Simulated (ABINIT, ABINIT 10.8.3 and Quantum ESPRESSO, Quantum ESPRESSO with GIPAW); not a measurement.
**AgI in space group F-43m: GIPAW and the converse approach side by side**

How well do two plane-wave methods agree on the shieldings of AgI in space group F-43m?

Main program and level: ABINIT 10.8.3 and Quantum ESPRESSO with GIPAW; DFT, plane-wave PAW; levels as the steps name them.

The database entry behind the starting cell differs from later determinations by our own check (about 0.3 % short), so it need not match the best structure at ambient conditions.

## Step 1: The starting structure

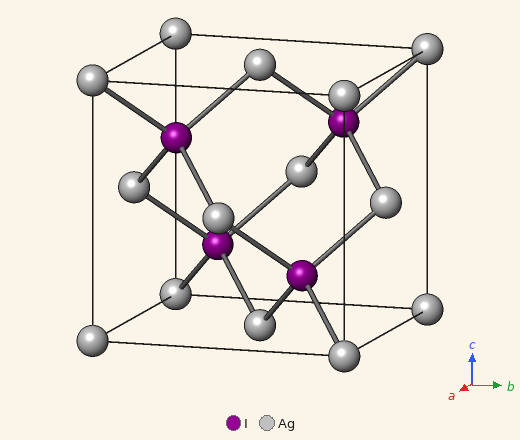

The starting structure, seen slightly off an axis (iodine purple, silver light grey). This picture shows the conventional cell, with its axes. Bonds to atoms that aren't drawn are left out. Some periodic images of atoms are drawn too.

## Step 2: GIPAW: ground state

GIPAW goes first: it uses the crystal's symmetry and gives all sites in one run.

A patched development version of Quantum ESPRESSO; PAW files made with ld1.x from the pslibrary 1.0.0 recipes.

The input, scf.in:

```
&control
  calculation = 'scf'
  prefix = 'x'
  outdir = './tmp/'
  pseudo_dir = './'
/
&system
  ibrav = 0
  nat = 2
  ntyp = 2
  ecutwfc = 70
  ecutrho = 420
  nbnd = 15
/
&electrons
  conv_thr = 1.0d-10
  mixing_beta = 0.7
  electron_maxstep = 100
/
ATOMIC_SPECIES
  I 126.904 I.pbe-n-kjpaw_psl.1.0.0-gipaw.UPF
  Ag 107.868 Ag.pbe-spn-kjpaw_psl.1.0.0-gipaw.UPF
CELL_PARAMETERS angstrom
  0.00000000 3.23650000 3.23650000
  3.23650000 0.00000000 3.23650000
  3.23650000 3.23650000 0.00000000
ATOMIC_POSITIONS crystal
  I 0.75000000 0.75000000 0.75000000
  Ag 0.00000000 0.00000000 0.00000000
K_POINTS automatic
  6 6 6 0 0 0
```

On the command line:

```
$ mpirun -np 4 pw.x -nk 4 -in scf.in > scf.out
```

Numbers of over 12 decimals in the logs are rounded to 6 here.

The log of the run:

```text
[...]
as large as its charge; the limit is 4.5
     Functions over the limit replaced by smooth ones with the moment of the charge, as mend_augmentation asks: 1
     This moves results (see INPUT_PW). Waves and levels in the save fit builds from 8.0dev_s219 on
     using ibrav=0 with symmetry is DISCOURAGED, use correct ibrav instead

     bravais-lattice index     =            0
     lattice parameter (alat)  =       8.6495  a.u.
     unit-cell volume          =     457.5657 (a.u.)^3
     number of atoms/cell      =            2
     number of atomic types    =            2
     number of electrons       =        26.00
     number of Kohn-Sham states=           15
     kinetic-energy cutoff     =      70.0000  Ry
     charge density cutoff     =     420.0000  Ry
     scf convergence threshold =      1.0E-10
     mixing beta               =       0.7000
     number of iterations used =            8  plain     mixing
     Exchange-correlation= SLA-PW-PBX-PBC
                           (   1   4   3   4   0   0   0)
[...]
I                 7.00   126.90400     I ( 1.00)
     Ag               19.00   107.86800     Ag( 1.00)

     24 Sym. Ops. (no inversion) found
[...]
number of k points=    16
[...]
Dense  grid:    66299 G-vectors     FFT dimensions: (  60,  60,  60)

     Smooth grid:    36085 G-vectors     FFT dimensions: (  48,  48,  48)

     Check: negative core charge=   -0.000014

     Initial potential from superposition of free atoms

     starting charge      25.9996, renormalised to      26.0000
     Starting wfcs are   14 atomic +    1 random wfcs

     Self-consistent Calculation

     iteration #  1     ecut=    70.00 Ry     beta= 0.70
     Davidson diagonalization with overlap
     ethr =  1.00E-02,  avg # of iterations =  4.8

     Threshold (ethr) on eigenvalues was too large:
     Diagonalizing with lowered threshold

     Davidson diagonalization with overlap
     ethr =  6.40E-04,  avg # of iterations =  1.7

     total energy              =    -936.25136695 Ry
     estimated scf accuracy    <       0.16268003 Ry

     iteration #  2     ecut=    70.00 Ry     beta= 0.70
     Davidson diagonalization with overlap
     ethr =  6.26E-04,  avg # of iterations =  2.7

     total energy              =    -936.28444495 Ry
     estimated scf accuracy    <       0.21878728 Ry

     iteration #  3     ecut=    70.00 Ry     beta= 0.70
[...]
total energy              =    -936.33352770 Ry
     estimated scf accuracy    <       0.00091531 Ry

[...]
total energy              =    -936.33389672 Ry
[...]
iteration #  8     ecut=    70.00 Ry     beta= 0.70
     Davidson diagonalization with overlap
     ethr =  1.35E-09,  avg # of iterations =  2.3

     total energy              =    -936.33389680 Ry
     estimated scf accuracy    <          1.9E-09 Ry

     iteration #  9     ecut=    70.00 Ry     beta= 0.70
     Davidson diagonalization with overlap
     ethr =  7.40E-12,  avg # of iterations =  4.2

     The highest empty levels of an scf can be off by 1 eV or more

     End of self-consistent calculation
     [one-electron energies left out]

     highest occupied, lowest unoccupied level (ev):     5.7735    7.1143

!    total energy              =    -936.33389680 Ry
     total all-electron energy =    -24865.203441 Ry
     estimated scf accuracy    <          2.0E-11 Ry

     The total energy is the sum of the following terms:
     one-electron contribution =    -230.08799927 Ry
     hartree contribution      =     122.97827955 Ry
     xc contribution           =     -64.62434832 Ry
     ewald contribution        =    -171.11467248 Ry
     one-center paw contrib.   =    -593.48515629 Ry

     convergence has been achieved in   9 iterations
[...]
JOB DONE.
```

The job ended after 11 s (4 MPI ranks of Arm Neoverse V1, shared host; peak memory 0.55 GiB).

## Step 3: GIPAW: response

The input, nmr.in:

```
&inputgipaw
  job = 'nmr'
  prefix = 'x'
  tmp_dir = './tmp/'
  restart_mode = 'from_scratch'
  verbosity = 'low'
  q_gipaw = 0.01
  spline_ps = .true.
  conv_threshold = 1.0d-11
  use_nmr_macroscopic_shape = .false.
  pawproj(1) = .true.
  pawproj(2) = .true.
/
```

On the command line:

```
$ mpirun -np 4 gipaw.x -in nmr.in > nmr.out
```

The log of the run:

```text
[banner, memory and clock lines left out]
[a note of our patched build left out]

     Parallelizing q-star over 1 images

     IMPORTANT: XC functional enforced from input :
     Exchange-correlation= PBE
                           (   1   4   3   4   0   0   0)
     Any further DFT definition will be discarded
     Please, verify this is what you really want

     In I.pbe-n-kjpaw_psl.1.0.0-gipaw.UPF the largest augmentation function (projectors 1 and 4, L = 1) is 6.9 times
     as large as its charge; the limit is 4.5
     Functions over the limit replaced by smooth ones with the moment of the charge, as in the saved run: 1

     Check: negative core charge=   -0.000014
[...]
alpha_pv=    181.2362 eV

     spline_ps is .false., expect some extrapolation errors

     q-space interpolation up to    84.00 Rydberg

     GIPAW job: nmr
     NMR macroscopic correction: no
[...]
Computing the magnetic susceptibility     isolve=0    ethr=  0.1000E-10
     Starting from scratch
     k-point #    1 of    16      pool #  1    cpu time:       1.0
[...]
End of magnetic susceptibility calculation

     f-sum rule (1st term):
           -25.4500          0.0000          0.0000
            -0.0000        -25.4500         -0.0000
             0.0000         -0.0000        -25.4500

     f-sum rule (2nd term):
            -2.1695         -0.0000         -0.0000
            -0.0000         -2.1695         -0.0000
            -0.0000         -0.0000         -2.1695

     f-sum rule (should be   -27.5726):
           -27.6195          0.0000          0.0000
            -0.0000        -27.6195         -0.0000
             0.0000         -0.0000        -27.6195

[... susceptibilities left out ...]
     Contributions to the NMR chemical shifts: -------------------------------

     Macroscopic shape contribution in ppm:                    0.00
             0.0000          0.0000          0.0000
             0.0000          0.0000          0.0000
             0.0000          0.0000          0.0000

     Core contribution in ppm:

     Atom  1  I   pos: (  1.060660  1.060660  1.060660)  core sigma:        5697.05
     Atom  2  Ag  pos: (  0.000000  0.000000  0.000000)  core sigma:        4475.74

     Bare contribution in ppm:

     Atom  1  I   pos: (  1.060660  1.060660  1.060660)  bare sigma:          43.00
[...]
Atom  2  Ag  pos: (  0.000000  0.000000  0.000000)  bare sigma:         258.05
[...]
Diamagnetic contribution in ppm:

     Atom  1  I   pos: (  1.060660  1.060660  1.060660)  dia sigma:          -1.78
[...]
Atom  2  Ag  pos: (  0.000000  0.000000  0.000000)  dia sigma:          -9.43
[...]
Paramagnetic contribution in ppm:

     Atom  1  I   pos: (  1.060660  1.060660  1.060660)  para sigma:       -2187.76
[...]
Atom  2  Ag  pos: (  0.000000  0.000000  0.000000)  para sigma:       -2205.81
[...]
Paramagnetic US occ-occ contribution in ppm:

     Atom  1  I   pos: (  1.060660  1.060660  1.060660)  para_oo sigma:          -8.86
[...]
Atom  2  Ag  pos: (  0.000000  0.000000  0.000000)  para_oo sigma:           3.63
[...]
Paramagnetic US L_R Q_R contribution in ppm:

     Atom  1  I   pos: (  1.060660  1.060660  1.060660)  para_lq sigma:         858.62
[...]
Atom  2  Ag  pos: (  0.000000  0.000000  0.000000)  para_lq sigma:          83.81
[...]
Total NMR chemical shifts in ppm: ---------------------------------------
     (adopting the Simpson convention for anisotropy and asymmetry)-----------

     Atom  1  I   pos: (  1.060660  1.060660  1.060660)  Total sigma:        4400.27
[...]
I       1    anisotropy:     -0.00    eta:    0.0000
[...]
Atom  2  Ag  pos: (  0.000000  0.000000  0.000000)  Total sigma:        2605.99
[...]
Ag      2    anisotropy:      0.00    eta:    0.0000
[...]
```

Elapsed: 2.4 min, on 4 MPI ranks; peak memory 0.39 GiB; 9.4 min of CPU time.

## Step 4: Converse method: dipole on I1; PBE, zora 0, 18 Ha, 4×4×4 (4 shifts)

A nuclear dipole of one atomic unit is put on one atom. The ground state with the dipole is followed by the k-derivatives of the wave functions, and the induced orbital moment, with its sign turned, is the shielding tensor applied to the dipole's direction; the site's symmetry gives the rest. The dipole breaks time reversal, so the whole zone is sampled. JTH 2.0 datasets hold the cores' Lamb term.

The input, run.abi:

```
ndtset 2
acell 3*1.0 Angstrom
rprim
  0.00000000 3.23650000 3.23650000
  3.23650000 0.00000000 3.23650000
  3.23650000 3.23650000 0.00000000
natom 2
ntypat 2
znucl 53 47
typat 1 2
xred
  0.75000000 0.75000000 0.75000000
  0.00000000 0.00000000 0.00000000
pseudos "I_PBE_JTH.xml, Ag_PBE_JTH.xml"
ecut 18
pawecutdg 36
pawovlp -1
kptopt 3
ngkpt 4 4 4
nshiftk 4
shiftk 0.5 0.5 0.5  0.5 0 0  0 0.5 0  0 0 0.5
nband 9
occopt 1
nsym 1
symmorphi 0
istwfk *1
chkprim 0
chksymbreak 0
chksymtnons 0
optforces 0
optstress 0
pawcpxocc 2
usexcnhat 0
paral_atom 0
paral_kgb 0
prtden 0
prteig 0
prtebands 0
prtgsr 0
natnd 1
iatnd 1
atndlist 1 0 0
tolvrs1 1d-11
nstep1 50
rfddk2 1
rfdir2 1 1 1
iscf2 -3
getwfk2 -1
orbmag2 2
tolwfr2 1d-18
nstep2 30
prtwf2 0
```

On the command line:

```
$ abinit run.abi > log
```

The log of the run:

```text
DATASET    1 : space group P1 (#  1); Bravais aP (primitive triclinic)
[...]
Values of the parameters that define the memory need for DATASET  1.
     intxc =       0    ionmov =       0      iscf =      17    lmnmax =      18
     lnmax =       6     mgfft =      36  mpssoang =       3    mqgrid =    3001
     natom =       2  nloc_mem =       2    nspden =       1   nspinor =       1
    nsppol =       1      nsym =       1    n1xccc =       1    ntypat =       2
    occopt =       1   xclevel =       2
       mpw =        1684          nfft =       46656          nkpt =         256
 PAW method is used; the additional fine FFT grid is defined by:
   mgfftf=        48    nfftf =    110592
[...]
DATASET    2 : space group P1 (#  1); Bravais aP (primitive triclinic)
[...]
Values of the parameters that define the memory need for DATASET  2 (RF).
     intxc =       0      iscf =      -3    lmnmax =      18     lnmax =       6
     mgfft =      36  mpssoang =       3    mqgrid =    3001     natom =       2
  nloc_mem =       2    nspden =       1   nspinor =       1    nsppol =       1
      nsym =       1    n1xccc =       1    ntypat =       2    occopt =       1
   xclevel =       2
      nfft =       46656          nkpt =         256
[...]
acell      1.8897261259E+00  1.8897261259E+00  1.8897261259E+00 Bohr
              amu      1.26904470E+02  1.07868200E+02
         atndlist      1.0000000000E+00  0.0000000000E+00  0.0000000000E+00
[...]
ecut      1.80000000E+01 Hartree
           getwfk1          0
           getwfk2         -1
            iatnd        1    0
             iscf1         17
             iscf2         -3
              ixc     -101130
           jdtset        1    2
     [kpt list left out]
           kptopt           3
         kptrlatt        4   -4    4     -4    4    4     -4   -4    4
[...]
natnd           1
            natom           2
            nband           9
           ndtset           2
            ngfft          36      36      36
          ngfftdg          48      48      48
             nkpt         256
            nstep1         50
            nstep2         30
             nsym           1
           ntypat           2
        nucdipmom      1.0000000000E+00  0.0000000000E+00  0.0000000000E+00
[...]
occ      2.000000  2.000000  2.000000  2.000000  2.000000  2.000000
[...]
optforces           0
        optstress           0
           orbmag1          0
           orbmag2          2
        pawcpxocc           2
        pawecutdg      3.60000000E+01 Hartree
          pawovlp     -1.0000000000E+00
[...]
rfddk1          0
            rfddk2          1
            rprim      0.0000000000E+00  3.2365000000E+00  3.2365000000E+00
[...]
shiftk      5.00000000E-01  5.00000000E-01  5.00000000E-01
          spgroup           1
        symmorphi           0
           tolvrs1     1.00000000E-11
           tolvrs2     0.00000000E+00
           tolwfr1     0.00000000E+00
           tolwfr2     1.00000000E-18
            typat      1  2
        usexcnhat           0
           useylm           1
     [wtk list left out]
[...]
xred      7.5000000000E-01  7.5000000000E-01  7.5000000000E-01
[...]
znucl       53.00000   47.00000
[...]
dimensions: {natom: 2, nkpt: 256, mband: 9, nsppol: 1, nspinor: 1, nspden: 1, mpw: 1684, }
cutoff_energies: {ecut:  18.0, pawecutdg:  36.0, }
electrons: {nelect:   1.80000000E+01, charge:   0.00000000E+00, occopt:   1.00000000E+00, tsmear:   1.00000000E-02, }
[...]
Unit cell volume ucvol=  4.5756567E+02 bohr^3
[...]
Coarse grid specifications (used for wave-functions):
[...]
Fine grid specifications (used for densities):
[...]
2.22430729E+03                                ecore*ucvol(ha*bohr**3)
[...]
solver: {iscf: 17, nstep: 50, nline: 4, wfoptalg: 10, }
tolerances: {tolvrs: 1.00E-11, }
[...]
ETOT  1  -49.858990219899    -4.986E+01 8.182E-02 1.204E+00
 ETOT  2  -49.905184440058    -4.619E-02 1.208E-03 4.145E-01
 ETOT  3  -49.903469138378     1.715E-03 1.352E-04 3.409E-02
 ETOT  4  -49.903528518821    -5.938E-05 1.322E-05 6.917E-03
 ETOT  5  -49.903504224439     2.429E-05 3.360E-06 7.679E-04
 ETOT  6  -49.903514657653    -1.043E-05 9.042E-07 2.524E-04
 ETOT  7  -49.903513251125     1.407E-06 1.531E-07 3.939E-05
 ETOT  8  -49.903513640050    -3.889E-07 1.489E-08 2.209E-06
 ETOT  9  -49.903513780201    -1.402E-07 3.424E-09 1.739E-06
 ETOT 10  -49.903513768364     1.184E-08 2.529E-09 1.260E-07
 ETOT 11  -49.903513767403     9.610E-10 1.352E-10 7.877E-09
 ETOT 12  -49.903513767434    -3.097E-11 2.348E-12 1.063E-10
 ETOT 13  -49.903513767442    -7.631E-12 2.290E-13 4.776E-10
 ETOT 14  -49.903513767440     1.336E-12 6.259E-13 2.395E-11
 ETOT 15  -49.903513767440     3.766E-13 1.397E-15 2.745E-11
 ETOT 16  -49.903513767440    -1.918E-13 1.493E-14 6.634E-13

[...]
f-sum rule ratio=    7.9655283660E-01
 Expectation of eigenvalue derivatives (hartree) for nkpt= 256  k points:
  (in case of degenerate eigenvalues, averaged derivative)
 [levels by k-point left out]

 Nine components of 2nd-order total energy (hartree) are
 1,2,3: 0th-order hamiltonian combined with 1st-order wavefunctions
     kin0=   3.02875767E+01 eigvalue=   6.09458550E+00  local=  -1.59335795E+01  nclr dpl0=  -2.86696046E-07
 4,5,6: 1st-order hamiltonian combined with 1st and 0th-order wfs
     kin1=  -2.26980805E+01  Hartree=   0.00000000E+00     xc=   0.00000000E+00  nclr dpl1=   1.14958792E-09
 7,8,9: eventually, occupation + non-local contributions
    edocc=   0.00000000E+00     enl0=  -1.38424346E+00   enl1=  -1.54444327E+01
 10: eventually, PAW "on-site" Hxc contribution: epaw1=   0.00000000E+00
 1-10 gives the relaxation energy (to be shifted if some occ is /=2.0)
   erelax=  -1.90781742E+01
 11 Contribution from 1st-order change of wavefunctions overlap
 eovl1 =  -6.91763769E-03
  No Ewald or frozen-wf contrib.: the relaxation energy is the total one
 2DEtotal=   -0.1907817423E+02 Ha. Also 2DEtotal=   -0.519143567736E+03 eV
    (  non-var. 2DEtotal :   -1.9078174224E+01 Ha)
[...]
symkpt : not enough symmetry to change the number of k points.

 Initialisation of the first-order wave-functions :
  ireadwf=   0
[...]
solver: {iscf: -3, nstep: 30, nline: 4, wfoptalg: 10, }
tolerances: {tolwfr: 1.00E-18, }
[...]
At SCF step   13   max residual=  9.99E-19 < tolwfr=  1.00E-18 =>converged.
[...]
----iterations are completed or convergence reached----
[...]
f-sum rule ratio=    7.9655283608E-01
 Expectation of eigenvalue derivatives (hartree) for nkpt= 256  k points:
  (in case of degenerate eigenvalues, averaged derivative)
 [levels by k-point left out]

 Nine components of 2nd-order total energy (hartree) are
 1,2,3: 0th-order hamiltonian combined with 1st-order wavefunctions
     kin0=   3.02875767E+01 eigvalue=   6.09458549E+00  local=  -1.59335795E+01  nclr dpl0=  -2.86696013E-07
 4,5,6: 1st-order hamiltonian combined with 1st and 0th-order wfs
     kin1=  -2.26980805E+01  Hartree=   0.00000000E+00     xc=   0.00000000E+00  nclr dpl1=   1.14959223E-09
 7,8,9: eventually, occupation + non-local contributions
    edocc=   0.00000000E+00     enl0=  -1.38424345E+00   enl1=  -1.54444327E+01
 10: eventually, PAW "on-site" Hxc contribution: epaw1=   0.00000000E+00
 1-10 gives the relaxation energy (to be shifted if some occ is /=2.0)
   erelax=  -1.90781742E+01
 11 Contribution from 1st-order change of wavefunctions overlap
 eovl1 =  -6.91763769E-03
  No Ewald or frozen-wf contrib.: the relaxation energy is the total one
 2DEtotal=   -0.1907817422E+02 Ha. Also 2DEtotal=   -0.519143567489E+03 eV
    (  non-var. 2DEtotal :   -1.9078174215E+01 Ha)
[...]
symkpt : not enough symmetry to change the number of k points.

 Initialisation of the first-order wave-functions :
  ireadwf=   0
[...]
solver: {iscf: -3, nstep: 30, nline: 4, wfoptalg: 10, }
tolerances: {tolwfr: 1.00E-18, }
[...]
ETOT  4  -19.078173996356     -7.064E-06 3.101E-06 0.000E+00
 ETOT  5  -19.078174211097     -2.147E-07 4.767E-08 0.000E+00
 ETOT  6  -19.078174217858     -6.762E-09 3.163E-09 0.000E+00
 ETOT  7  -19.078174218075     -2.163E-10 5.046E-11 0.000E+00
 ETOT  8  -19.078174218082     -6.935E-12 3.290E-12 0.000E+00
 ETOT  9  -19.078174218082     -2.238E-13 5.464E-14 0.000E+00
 ETOT 10  -19.078174218082     -3.553E-15 3.527E-15 0.000E+00
 ETOT 11  -19.078174218082      3.553E-15 6.082E-17 0.000E+00
 ETOT 12  -19.078174218082     -3.553E-15 3.892E-18 0.000E+00
 ETOT 13  -19.078174218082     -7.105E-15 9.992E-19 0.000E+00

 At SCF step   13   max residual=  9.99E-19 < tolwfr=  1.00E-18 =>converged.
[...]
----iterations are completed or convergence reached----
[...]
f-sum rule ratio=    7.9655283605E-01
 Expectation of eigenvalue derivatives (hartree) for nkpt= 256  k points:
  (in case of degenerate eigenvalues, averaged derivative)
 [levels by k-point left out]

 Nine components of 2nd-order total energy (hartree) are
 1,2,3: 0th-order hamiltonian combined with 1st-order wavefunctions
     kin0=   3.02875767E+01 eigvalue=   6.09458549E+00  local=  -1.59335795E+01  nclr dpl0=  -2.86696004E-07
 4,5,6: 1st-order hamiltonian combined with 1st and 0th-order wfs
     kin1=  -2.26980805E+01  Hartree=   0.00000000E+00     xc=   0.00000000E+00  nclr dpl1=   1.14957066E-09
 7,8,9: eventually, occupation + non-local contributions
    edocc=   0.00000000E+00     enl0=  -1.38424346E+00   enl1=  -1.54444327E+01
 10: eventually, PAW "on-site" Hxc contribution: epaw1=   0.00000000E+00
 1-10 gives the relaxation energy (to be shifted if some occ is /=2.0)
   erelax=  -1.90781742E+01
 11 Contribution from 1st-order change of wavefunctions overlap
 eovl1 =  -6.91763768E-03
  No Ewald or frozen-wf contrib.: the relaxation energy is the total one
 2DEtotal=   -0.1907817422E+02 Ha. Also 2DEtotal=   -0.519143567516E+03 eV
    (  non-var. 2DEtotal :   -1.9078174216E+01 Ha)
[...]
Orbital magnetic moment computed with DFPT derivative wavefunctions

 Orbital magnetic moment, Cartesian directions :
 -5.11140109E-03 -7.26949393E-10  3.78482109E-10

 Chern vector, Cartesian directions :
 -6.22654377E-06 -5.08531219E-12  8.43285997E-12

 Orbital magnetic moment, term-by-term breakdown :
     rho(1) CC :   1.40394589E-03 -8.20372092E-10  1.16988455E-09
    rho(1) VV1 :   4.61911516E-05 -3.29013223E-12  1.07020129E-12
    rho(1) VV2 :   3.29523762E-08  7.39145090E-16 -3.50796253E-15
     rho(0) NL :   2.44223908E-04 -9.05093537E-11 -3.07159841E-10
   <L_R> terms :  -1.11613598E-03  1.87221534E-10 -4.85309215E-10
 <A0.An> terms :   7.40516226E-06 -8.79019414E-17 -7.76583970E-17
    Lamb terms :  -5.69706417E-03  0.00000000E+00  0.00000000E+00
 Chern vector, term-by-term breakdown :
  Ch CC :  -5.62904936E-06 -5.14802073E-12  8.49178889E-12
 Ch vv1 :  -5.97494411E-07  6.27085371E-14 -5.89289223E-14
 Ch vv2 :  -1.96868986E-22  4.02362923E-22  4.42590981E-22
[...]
---- first-order wavefunction calculations are completed ----

 respfn : d/dk was computed, but no 2DTE, so no DDB output.

== END DATASET(S) ==

[key lines of the parts left out:]
Total energy DC (eV): -3.38308403592152E+05
```

Along the dipole the shielding is 5111.4 ppm. The Chern vector, which should vanish, has length 6.2e-06. In mesh series on salts like this, lengths over 2.5e-7 went with errors from several ppm on light ions to many hundreds on heavy ones, so the run counts as not converged.

(Part 1 of 2 ends here.)

[Banner, clock, file and dataset-listing lines were taken out of the logs.]

[Logs are printed without paths, hosts, clocks, repeated set-up lines and the standing remarks that a program may print on its own settings, such as how far it seeks lower states.]

[Hosts, paths, dates, database ids (printed as entryN), source tags and the programs' standing remarks are cut or masked in the printed files.]

[This study's Quantum ESPRESSO runs used a patched development version (8.0dev).]
